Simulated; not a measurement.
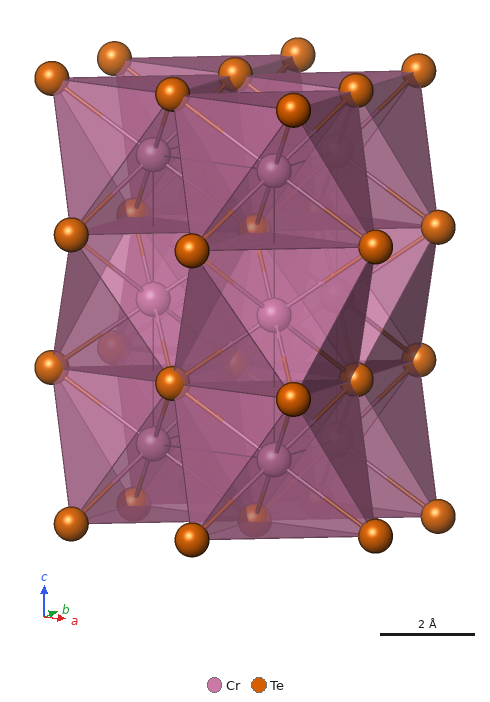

**Figure 1.** The structure as given in the input (polyhedral view of the cell of the calculation, seen slightly off an axis; polyhedra are completed across the faces of the cell). An atom can appear more than once, as a periodic image.

**CrTe: single-point calculation**

CrTe (4 atoms in the cell), computed with DFT, revPBE, dispersion d3bjatm, plane waves, PAW, spin-polarised.

The structure derives from an entry of the Crystallography Open Database. Figures and captions count atoms from 1; the log counts them from 0 in places.

**The program's output**
```
Engine: dft, aarch64-unknown-linux-gnu
Pseudopotentials: kind: paw
Pseudopotential: Cr, paw, valence charge 14, recommended cutoff 420 eV (normal), Cr.paw
Pseudopotential: Te, paw, valence charge 16, recommended cutoff 420 eV (normal), Te.paw
Functional definition: revPBE
  parameter kappa = 1.245
  parameter beta = 0.06672455060314922
  exchange = pbe_x(kappa = kappa, mu = beta*pi^2/3)
  correlation = pbe_c(beta = beta)
Crystal: 4 atoms, lattice volume = 85.247 Å³
Basis set: ecut = 420 eV, 1701 PW (Γ), exchange–correlation on 64×64×96 points (8 copies of the dense FFT grid, shifted against one another)
Bands: 41, of which v1, the nominal top of the filled ones, is band 30 counted from 1 (29 counted from 0)
Symmetry: 24 space group operations
Space group: P63/mmc (ITA 194), of the structure as read, at distance tolerance 4.4e-5 Å
Magnetic group: BNS 194.263 (UNI 1493), of the structure as read, at distance tolerance 4.4e-5 Å
k-points: 56 of 600
Non-local potential: Cr, projectors of the file, l = 0: 3, l = 1: 2, l = 2: 3, l = 3: 1
Non-local potential: Te, projectors of the file, l = 0: 2, l = 1: 2, l = 2: 2, l = 3: 2
PAW form: soft (Blöchl's): semilocal exchange-correlation on the pseudo side does not see the compensation charge
PAW frozen core: Cr, regenerated for the run's functional, and the local potential with it (the file was generated under x = pbe(κ = 0.804, μ = 0.2195149727645171), c = pbe(β = 0.06672455060314922))
PAW frozen core: Te, regenerated for the run's functional, and the local potential with it (the file was generated under x = pbe(κ = 0.804, μ = 0.2195149727645171), c = pbe(β = 0.06672455060314922))
PAW one-centre angular grid: Cr, 590 points (default); XC on 64 Gauss nodes
PAW one-centre angular grid: Te, 590 points (default); XC on 64 Gauss nodes
Initial density: superposition of atomic densities (chi_scale 0.1, normalization cell)
Starting moments: Σ|m| = 8 μB on 2 of 4 sites
Initial wavefunctions: pseudopotential atomic-orbital guess
Functional: x = revpbe(κ = 1.245, μ = 0.2195149727645171), c = pbe(β = 0.06672455060314922)
SCF iter   1: F=—  HF=-20739.586840 eV  |F-HF|=—  |Δ(HF+E_count)|=         —  Δρ=5.25e-2 (↑5.25e-2 ↓1.83e-2)  dr2=3.97e0  dr2_m=3.86e-1  M=6.717 μB ∫|m|=6.981 μB  β_m=0.30  ethr=3.10e-3  ⟨swp⟩=7.0  Hψ=18248  notcnv=0  defer=3
Mixer restart at iter 1: flushing history
preconditioner: auto → Kerker (q_TF=auto, 2.573 Å⁻¹)  [metal: Δε(μ)=0.015 eV  Ē_g=8.003 eV  σ=0.050 eV  W_gap=0.16  n_scr=22 (ndim 8)  ℏωp=19.7 eV  f_vac=0.000  D(μ)=3.91/eV (n_scr^D=34)]
spin=Collinear: Kerker preconditioning applied to the charge; magnetization (m = ρ↑ − ρ↓) channel mixes plain (no charge-response kernel on spin).
SCF iter   2: F=—  HF=-20738.997875 eV  |F-HF|=—  |Δ(HF+E_count)|=   5.89e-1  Δρ=1.82e-2 (↑1.82e-2 ↓1.56e-2)  dr2=9.94e-1  dr2_m=3.98e-2  M=7.032 μB ∫|m|=7.358 μB  β_m=0.39  ethr=3.10e-3  ⟨swp⟩=2.3  Hψ=6890  notcnv=0  defer=357
SCF iter   3: F=—  HF=-20738.828830 eV  |F-HF|=—  |Δ(HF+E_count)|=   1.69e-1  Δρ=1.03e-2 (↑9.97e-3 ↓1.03e-2)  dr2=1.33e-1  dr2_m=4.47e-2  M=7.211 μB ∫|m|=7.604 μB  β_m=0.70  ethr=1.66e-3  ⟨swp⟩=2.0  Hψ=5943  notcnv=0  defer=357
SCF iter   4: F=—  HF=-20738.828040 eV  |F-HF|=—  |Δ(HF+E_count)|=         —  Δρ=5.18e-3 (↑5.18e-3 ↓1.61e-3)  dr2=1.96e-2  dr2_m=6.43e-3  M=7.270 μB ∫|m|=7.737 μB  β_m=0.70  ethr=2.22e-4  ⟨swp⟩=2.6  Hψ=8349  notcnv=0  defer=357
Mixer restart at iter 4: flushing history
SCF iter   5: F=—  HF=-20738.833612 eV  |F-HF|=—  |Δ(HF+E_count)|=   5.57e-3  Δρ=8.32e-4 (↑8.32e-4 ↓7.80e-4)  dr2=2.83e-3  dr2_m=9.89e-5  M=7.242 μB ∫|m|=7.709 μB  β_m=0.70  ethr=3.26e-5  ⟨swp⟩=2.0  Hψ=8568  notcnv=0  defer=357
SCF iter   6: F=—  HF=-20738.833444 eV  |F-HF|=—  |Δ(HF+E_count)|=   1.68e-4  Δρ=1.06e-3 (↑1.06e-3 ↓4.42e-4)  dr2=2.57e-3  dr2_m=1.56e-4  M=7.257 μB ∫|m|=7.728 μB  β_m=0.79  ethr=4.71e-6  ⟨swp⟩=2.0  Hψ=8173  notcnv=0  defer=357
SCF iter   7: F=—  HF=-20738.833145 eV  |F-HF|=—  |Δ(HF+E_count)|=   3.00e-4  Δρ=8.52e-4 (↑8.52e-4 ↓2.33e-4)  dr2=5.04e-4  dr2_m=1.46e-4  M=7.248 μB ∫|m|=7.718 μB  β_m=0.89  ethr=4.29e-6  ⟨swp⟩=2.0  Hψ=6052  notcnv=0  defer=357
SCF iter   8: F=—  HF=-20738.833383 eV  |F-HF|=—  |Δ(HF+E_count)|=   2.39e-4  Δρ=1.91e-4 (↑1.91e-4 ↓9.50e-5)  dr2=7.32e-5  dr2_m=3.58e-6  M=7.253 μB ∫|m|=7.722 μB  β_m=0.95  ethr=8.41e-7  ⟨swp⟩=2.3  Hψ=7171  notcnv=0  defer=357
SCF iter   9: F=—  HF=-20738.833417 eV  |F-HF|=—  |Δ(HF+E_count)|=   3.38e-5  Δρ=4.19e-5 (↑4.19e-5 ↓2.68e-5)  dr2=4.32e-6  dr2_m=2.88e-7  M=7.255 μB ∫|m|=7.725 μB  β_m=0.97  ethr=1.22e-7  ⟨swp⟩=2.0  Hψ=5936  notcnv=0  defer=357
SCF iter  10: F=—  HF=-20738.833420 eV  |F-HF|=—  |Δ(HF+E_count)|=   3.06e-6  Δρ=1.01e-5 (↑5.67e-6 ↓1.01e-5)  dr2=1.98e-7  dr2_m=2.52e-8  M=7.255 μB ∫|m|=7.725 μB  β_m=0.99  ethr=7.20e-9  ⟨swp⟩=2.0  Hψ=5939  notcnv=0  defer=357
SCF iter  11: F=—  HF=-20738.833420 eV  |F-HF|=—  |Δ(HF+E_count)|=   1.81e-7  Δρ=3.82e-6 (↑3.82e-6 ↓2.98e-6)  dr2=5.62e-8  dr2_m=4.34e-10  M=7.255 μB ∫|m|=7.724 μB  β_m=0.99  ethr=3.30e-10  ⟨swp⟩=2.0  Hψ=5881  notcnv=0  defer=357
iter 12 met the thresholds in force, and the SCF goes on for the forces or the stress (scf.convergence.dr2_threshold)
SCF iter  12: F=-20738.833420 eV  HF=-20738.833420 eV  |F-HF|=1.20e-9  |Δ(HF+E_count)|=   9.44e-9  Δρ=6.64e-7 (↑6.51e-7 ↓6.64e-7)  dr2=1.97e-9  dr2_m=3.30e-11  M=7.255 μB ∫|m|=7.724 μB  β_m=1.00  ethr=9.37e-11  ⟨swp⟩=2.2  Hψ=13153  notcnv=0
SCF iter  13: F=—  HF=-20738.833420 eV  |F-HF|=—  |Δ(HF+E_count)|=  2.55e-11  Δρ=4.52e-7 (↑4.52e-7 ↓1.71e-7)  dr2=3.38e-10  dr2_m=2.70e-11  M=7.255 μB ∫|m|=7.724 μB  β_m=0.97  ethr=3.29e-12  ⟨swp⟩=2.2  Hψ=6166  notcnv=0  defer=357
SCF iter  14: F=—  HF=-20738.833420 eV  |F-HF|=—  |Δ(HF+E_count)|=  1.20e-10  Δρ=3.62e-7 (↑3.62e-7 ↓6.56e-8)  dr2=1.39e-10  dr2_m=2.32e-11  M=7.255 μB ∫|m|=7.724 μB  β_m=0.92  ethr=1.00e-12  ⟨swp⟩=1.8  Hψ=5172  notcnv=0  defer=357
SCF iter  15: F=—  HF=-20738.833420 eV  |F-HF|=—  |Δ(HF+E_count)|=  1.82e-11  Δρ=2.17e-7 (↑2.17e-7 ↓4.42e-8)  dr2=4.42e-11  dr2_m=7.72e-12  M=7.255 μB ∫|m|=7.724 μB  β_m=0.85  ethr=1.00e-12  ⟨swp⟩=1.8  Hψ=5121  notcnv=0  defer=357
SCF iter  16: F=-20738.833420 eV  HF=-20738.833420 eV  |F-HF|=1.46e-11  |Δ(HF+E_count)|=  7.28e-12  Δρ=1.09e-7 (↑1.09e-7 ↓4.18e-8)  dr2=2.26e-11  dr2_m=9.98e-13  M=7.255 μB ∫|m|=7.724 μB  ethr=1.00e-12  ⟨swp⟩=2.5  Hψ=11654  notcnv=0
WARN: dispersion: an atom stands within reach of a switch of its C6 between two reference coordination numbers of its element: through that C6 alone, e_disp changes by 0.025 eV or more while the distances to its neighbours run over a stretch of 0.05 Å that contains this geometry (sites counted from 0 in the run's list of atoms or, in a supercell that it derives, in that cell's: here a list of 4) — site 0 (Cr): coordination number 5.963 (about 5.63 to 6.30 with every neighbour 0.05 Å farther or nearer), switch near 6.223 between the references 1.827 (weight 1.00) and 10.619 (weight 0.00), e_disp changing by some 0.49 eV; site 1 (Cr): coordination number 5.963 (about 5.63 to 6.30 with every neighbour 0.05 Å farther or nearer), switch near 6.223 between the references 1.827 (weight 1.00) and 10.619 (weight 0.00), e_disp changing by some 0.49 eV; some 0.99 eV in sum. This is how the published method behaves, and the energy and the forces stay consistent. Where you compare this geometry's total energy with another's, compare their components.e_disp too, and, where the geometries are yours to choose, keep both on one side of the switch, which a site's coordination number tells: a relaxation that ends in reach of it can search the other side under relax.adjacent_minimum: search, except where no move that the cell, the constraints and the symmetry allow carries the atom there
SCF 1 converged in 16 iterations: F = -20738.833420 eV  dr2 = 2.26e-11
  greatest PAW one-centre occupation: 1.000 electrons in one spin orbital (limit 2), on the Cr atom at site 1 (counted from 0), in its partial waves of l = 0
```

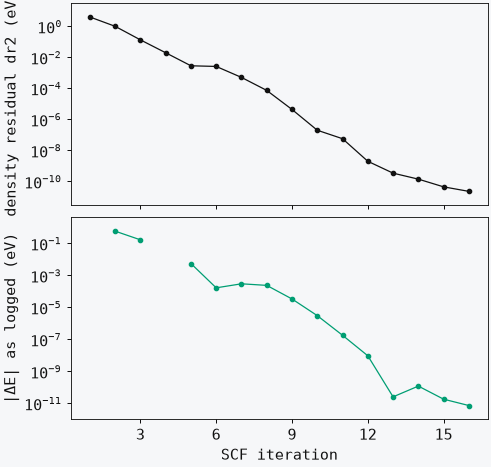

**Figure 2.** Convergence of the self-consistent field: density residual dr2 and size of the energy change against the SCF iteration. The residual falls at every step.

```
WARN: an SCF from antiferromagnetic starting moments (-4.00, 4.00, 0.00, 0.00 Bohr magnetons, atom by atom) was not made, by what the run has read of turns of its moments that order reads lower: the deck asks for what bars it, or types moments that do (magnetization.spin_polarized, in the input reference, names some of the keys), or the run goes by scf.lower_state_search: light, the default, which as a rule tries one only behind a close that has lost an order of both signs, or on which an open d or half-filled 4f shell of a PAW file has lost a moment that was set nearer to Hund's than to what is left; or, under a Hubbard U, one that names an f shell that the input leaves bare beside given moments, or a larger moment for a shell of low spin that is given one. standard, with a start from the atoms, tries one behind each close (in a relaxation, ahead of its steps or at their end). To set out from that order, type those moments (crystal.atoms[].spin; where shells were raised to Hund's moment, beside crystal.symmetry.detect: false) under scf.lower_state_search: light. The bands of the close that named these starting moments, or of the one ahead of a search that led to it (under cold or Methfessel-Paxton smearing those of the Gaussian ahead of it) read a cost of -51.69 meV for the turn to them, carried on from a small turn (-51.69 by the pairs of d shells alone)
SCF converged after 16 iterations
Magnetization: 7.2549 μB (33.6275 up, 26.3725 down)
Absolute magnetization: 7.7331 μB (∫|ρ↑−ρ↓|, with the PAW one-centre terms)
Spin contamination: 0.1677 ħ² per cell (⟨S²⟩ above its minimum at these occupations)
Per-site moments (μB) at R_I (Å): [(3.3970532447345536, 1.144181621712502), (3.397053244734553, 1.144181621712502), (-0.0855369002533705, 1.144181621712502), (-0.08553690025337013, 1.144181621712502)]
Free energy (F): -20738.833420 eV
Harris-Foulkes:  -20738.833420 eV  (|F-HF|=1.46e-11)
Internal energy: -20738.829190 eV  (E = F + TS)
E sigma→0 (E₀):  -20738.831305 eV
Entropy (-TS):   -0.004230 eV (-1.057 meV/atom)
Fermi energy:    13.468473 eV
--- Per-component energies (eV) ---
  E_band       = -851.059842
  E_kinetic    = 1050.621570
  E_local      = -5265.601978  (includes V_loc(G=0)·N_el)
  E_nonlocal   = -451.318274
  E_hartree    = 2816.535312
  E_xc         = -527.132863
  E_vxc        = -562.600481  (∫ρ·V_xc dr)
  E_paw        = -11745.962192  (= ΣΔE_a)
  E_vpaw       = -1255.231438  (= ΣTr[D̂ρ^β])
  E_aug_tail   = 0.000377  (compensation charges beyond the density's cutoff)
  E_ewald      = -6611.581430
  E_disp       = -4.261222  (pairwise vdW)
  E_core_change = -0.128491  (= ΣΔE_core)
  E_smearing   = -0.004230  (= −TS)
  E_closure    = 0.000000  (closes the sum)
  Σ components = -20738.833420   (vs F -20738.833420, Δ=0.00e0)
--- Forces (eV/Å), atoms counted from 1 ---
  atom   1  Cr    -0.00000000     0.00000000    -0.00000000
  atom   2  Cr    -0.00000000    -0.00000000     0.00000000
  atom   3  Te    -0.00000000    -0.00000000     0.00000000
  atom   4  Te     0.00000000     0.00000000     0.00000000
  max |Σ_I F_I| component: 1.16e-18 eV/Å
--- Stress (GPa, compression-positive) ---
       -0.823825       0.000000       0.000000
        0.000000      -0.823825       0.000000
        0.000000       0.000000      -2.763684
  P = ⅓ Tr σ = -1.4704 GPa (-14.704 kbar)
```

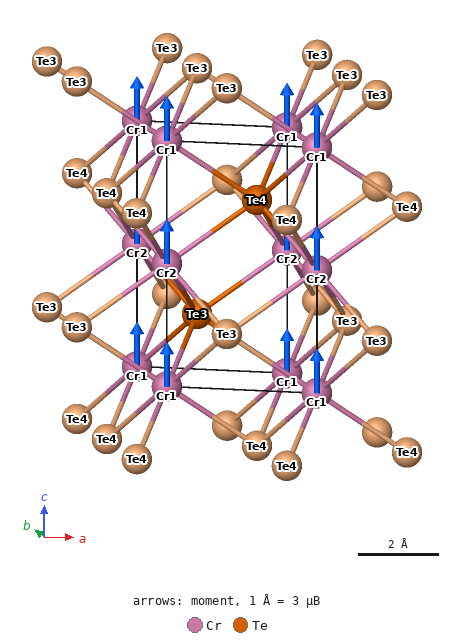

**Figure 3.** Magnetic moments of the sites as blue arrows (ball-and-stick view of the cell of the calculation, seen slightly off an axis; neighbours outside the cell are drawn fainter; atoms are numbered from 1 in the order of the input); small moments hardly show. The run is collinear, so the axis drawn is arbitrary. Site moments: Cr1, Cr2 (3.40 μB); Te3, Te4 (−0.09 μB). They are counted near the atoms and needn't add up to the moment of the cell.

This output came from the following input.

**The input**
```yaml
crystal:
  lattice:
    - [3.981000538919, 2.886746106056e-11, 0.0]
    - [-1.990500269485, 3.447647599169, 0.0]
    - [0.0, 0.0, 6.2109989036]
  atoms:
    - { symbol: Cr, position: [0.0, 0.0, 0.0], spin: 4.0 }
    - { symbol: Cr, position: [0.0, 0.0, 0.5], spin: 4.0 }
    - { symbol: Te, position: [0.3333333333333, 0.6666666666667, 0.25] }
    - { symbol: Te, position: [0.6666666666667, 0.3333333333333, 0.75] }
basis:
  ecutwfc: 420
  ecutrho_ratio: 4
kpoints:
  mp_grid: { grid: [10, 10, 6] }
hamiltonian:
  xc: revpbe
  dispersion: d3bjatm
scf:
  occupations: { method: gaussian, width: 0.05 }
output:
  forces: true
  stress: true
magnetization:
  spin_polarized: true
accuracy: high
```

Launch command:
```bash
dft run input.yaml --threads 4 --pin off --max-ram 9216MiB --backend cpu --events-out ev --progress --plain --runs-dir out
```

**Key numbers**

```csv
quantity,value
outcome,converged
space group (tolerance 0.01 Å),P6₃/mmc (194)
electrons treated,60
free energy,−20738.8334 eV
Fermi energy,13.468 eV
net moment of the cell,7.25 μB
integrated absolute moment,7.73 μB
pressure,−1.47 GPa
largest force (length of the vector),under 0.001 eV/Å
hardware,"4 threads of Arm Neoverse V2, 24 GiB of memory available, shared host"
wall time,11 s (CPU time 41 s)
peak memory,0.62 GiB
```

**Remarks**

Settings chosen away from the usual ones: hamiltonian.dispersion = "d3bjatm", accuracy = "high", hamiltonian.xc = "revpbe". The electronic state found may not be the lowest one. Notes on the run: another magnetic order may lie lower.
